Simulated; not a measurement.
# Magnetic order of MnPt₃ against temperature

MnPt₃ in the cubic space group Pm3̄m, with a = 3.900 Å. Exchange couplings were computed with LDA (a plane-wave cutoff of 420 eV and 12 × 12 × 12 k-points), in the ferromagnetic state. A classical Heisenberg model with these couplings (pairs out to 11.0 Å, 512 spins in a periodic cell) was then sampled by Monte Carlo. The order parameter is 1 when all spins follow the pattern of the state that the couplings come from.

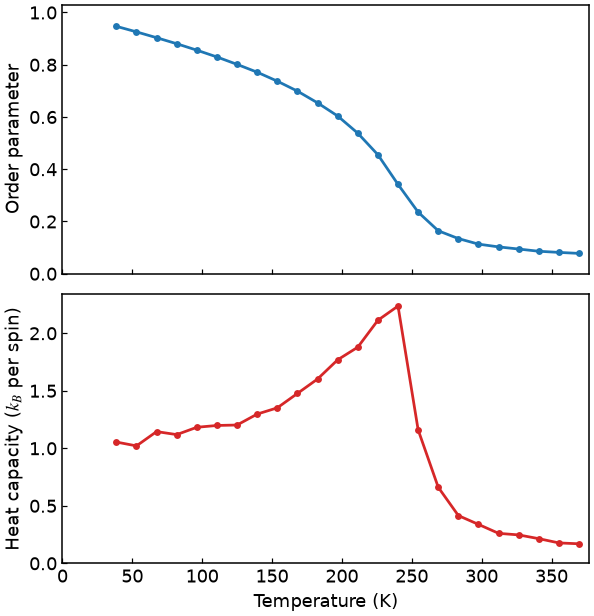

**Read the transition temperature off the plots.** The heat capacity is highest at 240 K, and the order parameter falls through one half at 218 K.

**Mean-field theory with the same couplings gives 321 K. How far is that from the simulation, and why?** It lies 34 % above the peak. Mean-field theory leaves out fluctuations; the small cell also moves the peak down by a few per cent.

The heat capacity tends to about 1 k_B per spin at low temperature, as it must for classical spins; real, quantum spins freeze out and it goes to zero. This is the order of the calculation; it isn't set against experiment here.

Cost of the run (SCF, exchange couplings and bands, from a saved state, LDA, spin-polarised, MnPt3, 4 atoms, k-mesh 12×12×12, cutoff 420 eV): 18 min of wall time on 2 threads of Arm Neoverse V1, shared host. The earlier runs whose files it reads are not counted.
